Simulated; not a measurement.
# CaCu₂S₂: what the electrons do

Space group P-3m1; spin-polarised.

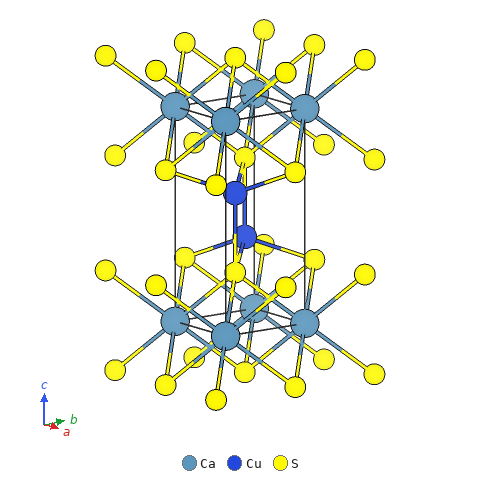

The conventional cell.

Input

```
crystal:
  lattice:
    - [3.94, 0.0, 0.0]
    - [-1.97, 3.4121400909, 0.0]
    - [0.0, 0.0, 6.523]
  atoms:
    - { symbol: Ca, position: [0.0, 0.0, 0.0] }
    - { symbol: Cu, position: [0.3333333333, 0.6666666667, 0.37649], spin: 1.0 }
    - { symbol: Cu, position: [0.6666666667, 0.3333333333, 0.62351], spin: 1.0 }
    - { symbol: S, position: [0.3333333333, 0.6666666667, 0.7463] }
    - { symbol: S, position: [0.6666666667, 0.3333333333, 0.2537] }
magnetization:
  spin_polarized: true
basis:
  ecutwfc: 500
  fft_grid_basis: typed
kpoints:
  mp_grid: { grid: [9, 9, 4] }
hamiltonian:
  xc: pbe
  pseudopotentials: { kind: paw }
scf:
  occupations: { method: gaussian, width: 0.05 }
output:
  forces: true
  stress: true
  eigenvalues: true
  bader: true
  write_density: true
  volumetric_format: npy
  populations: true
  elf: true
```

Command:

```sh
dft run input.yaml --threads 2 --pin off --max-ram 4096MiB --backend cpu --events-out ev --progress --plain --runs-dir out
```

The picture shows the conventional cell (a = 3.94 Å, b = 3.94 Å, c = 6.52 Å, α = 90.00°, β = 90.00°, γ = 120.00°).

Level of theory: DFT PBE, scalar-relativistic, plane waves, PAW.

Core electrons are frozen (PAW), so the maps are meaningful between the atoms, not at the nuclei.

Part 1: Bonding charge

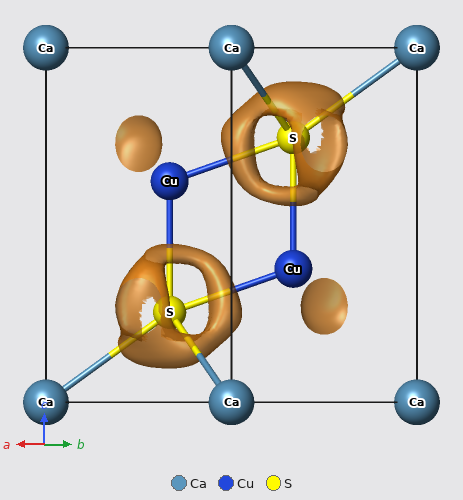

Density of the crystal less the sum of free-atom densities: orange surfaces at +0.04, none at −0.04 e/Å³, in the conventional cell seen along [110] (the regions close to the nuclei are left out). Cores are masked to 1.0 Å (Ca), 0.9 Å (Cu) and 0.7 Å (S).

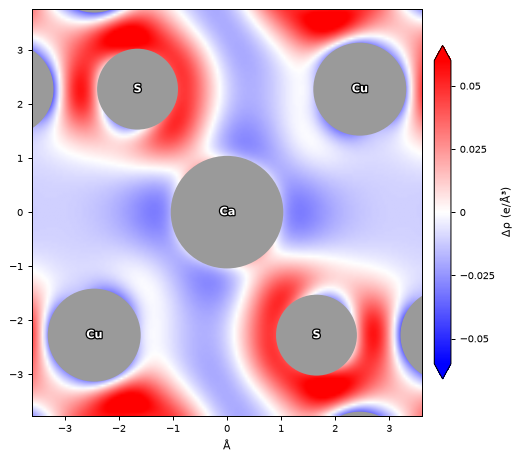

The same field as a map on the (110) plane of the conventional cell, with grey discs over the atomic cores.

**Read the map: where is density gained and where lost?**

Cu–S (2.41 Å): Δρ is +0.06 e/Å³ at the midpoint.
- Cu–Cu (2.79 Å): Δρ is +0.013 e/Å³ at the midpoint.
- Ca–S (2.81 Å): Δρ is +0.02 e/Å³ at the midpoint.
- Ca–Cu (3.35 Å): Δρ is −0.009 e/Å³ at the midpoint.
- Over the whole cell, outside the masked cores, the largest gain, 0.07 e/Å³, lies 1.0 Å from a sulfur nucleus and 1.4 Å from a copper one, and the largest loss, 0.03 e/Å³, lies 1.4 Å from a calcium nucleus.
- In all about 0.18 e an atom is rearranged against the free atoms.
- Bader charges: Ca +1.43, Cu +0.42 and S −1.13 e.

Part 2: States by energy

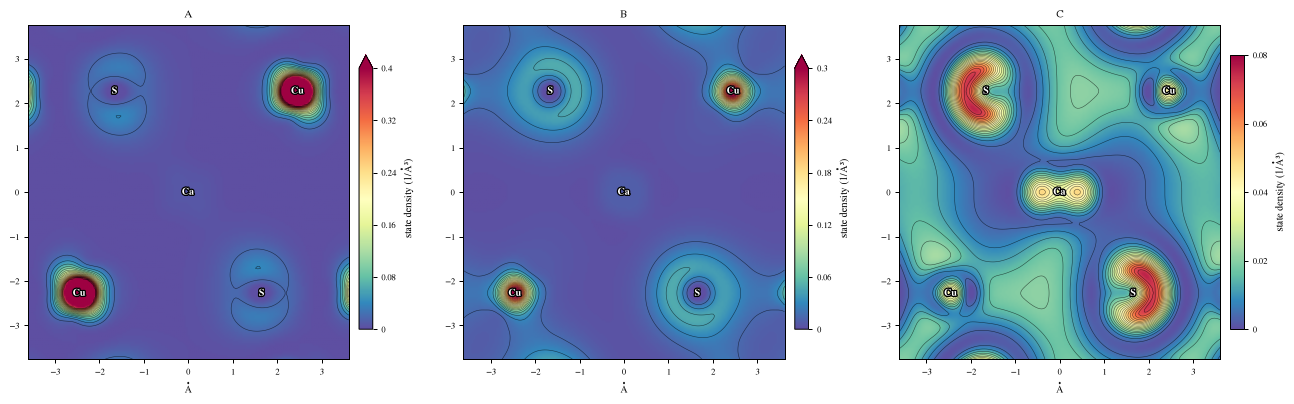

CaCu₂S₂: densities of the states in three energy windows, on the (110) plane of the conventional cell.

**The windows, about the valence-band maximum, are −6.0 to −3.7 eV, −0.6 to 0.0 eV and +1.1 to +1.7 eV. Which panel shows which?**

Panel A: −0.6 to 0.0 eV, the top of the valence band, mainly Cu 3d (60 %) and S 3p (40 %).
Panel B: −6.0 to −3.7 eV, a separate group of bands, mainly S 3p (65 %) and Cu 3d (25 %).
Panel C: +1.1 to +1.7 eV, the bottom of the conduction band, mainly S 3s (35 %), Cu 4s (30 %) and Ca 4s (20 %).
The characters are Löwdin shares on a minimal set of atomic orbitals.

Part 3: Change of volume

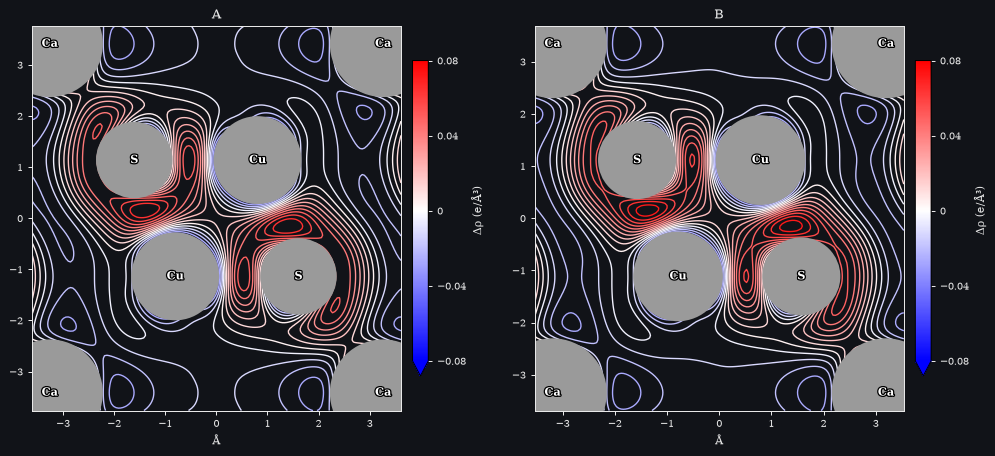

CaCu₂S₂: deformation density on the (110) plane of the conventional cell at two volumes, with the same fractional coordinates and one colour scale. Grey discs cover the cores. Panel B has 94 % of the volume of panel A.

**What changes between the database cell and the scaled one?**

From A to B, Cu–S goes from 2.41 to 2.36 Å, and Δρ at its midpoint from +0.056 to +0.060 e/Å³.
- From A to B, Ca–S goes from 2.81 to 2.76 Å, and Δρ at its midpoint stays at +0.02 e/Å³.
- The pressure is −0.7 GPa in A and 4.6 GPa in B.
- Bader charges in A: Ca +1.43, Cu +0.42 and S −1.13 e; in B: Ca +1.40, Cu +0.42 and S −1.12 e.
- The rearranged charge is 0.18 e an atom in A and 0.18 e in B.

Part 4: Taking out a sublattice

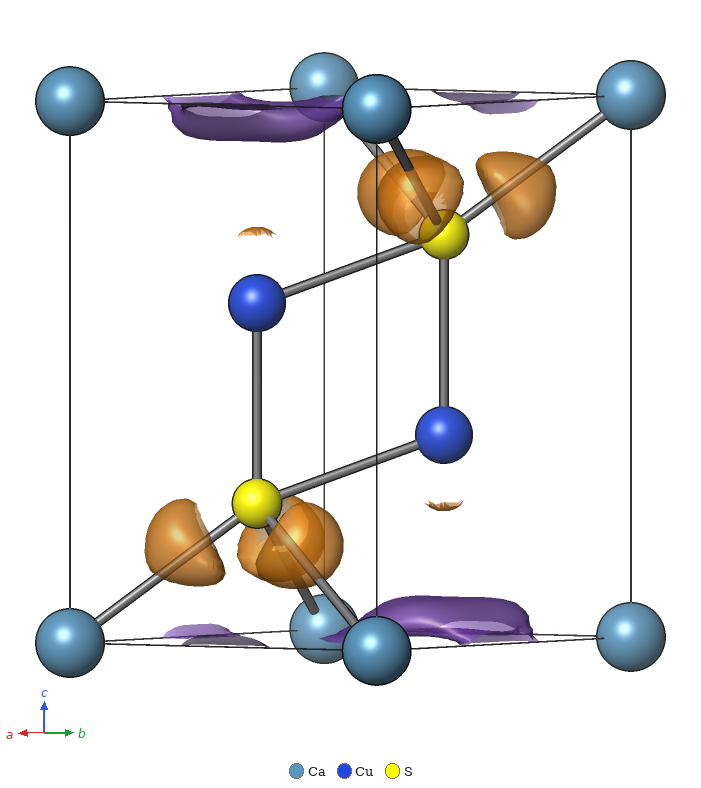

Density of the crystal less the densities of its Ca sublattice and of the rest (Cu and S), each computed alone with the atoms in place (the rest with spin, the Ca sublattice without): orange surfaces at +0.03 and purple ones at −0.03 e/Å³, in the conventional cell seen at an oblique angle (the regions close to the nuclei are left out). Cores are masked to 1.0 Å (Ca), 0.9 Å (Cu) and 0.7 Å (S).

**Which way does charge flow, and where does it go?**

Over the whole cell, outside the masked cores, the largest gain, 0.05 e/Å³, lies 1.1 Å from a sulfur nucleus, and the largest loss, 0.03 e/Å³, lies 1.7 Å from a calcium nucleus and 2.1 Å from a sulfur one. About 0.6 e is rearranged for each Ca atom. By Bader's partition Ca carries +1.43 e, so it gives electrons to the rest.

**What is E(crystal) − E(Ca sublattice) − E(rest) for each Ca atom?**

E(crystal) − E(Ca sublattice) − E(rest) is −5.4 eV for each Ca atom (negative: bound). The references are the frozen sublattices, not the elements, so this isn't a formation energy. A moment in a sublattice run without spin would make it less negative.

Part 5: Putting it together

Charge passes from Ca (Pauling electronegativity 1.00, the largest loss an atom) to S (2.58, the largest gain), the direction that the scale predicts; the Bader charges fall short of whole formal charges, as they usually do. The two pressures give a mean stiffness −ΔP/Δln V of about 86 GPa over this range, with the atoms held at their fractional positions.

Time and hardware: 5 timed runs behind this took 5 to 68 s of wall time each (median 56 s), on 2 threads of Arm Neoverse N1. The hosts were shared, and the program was a development build.
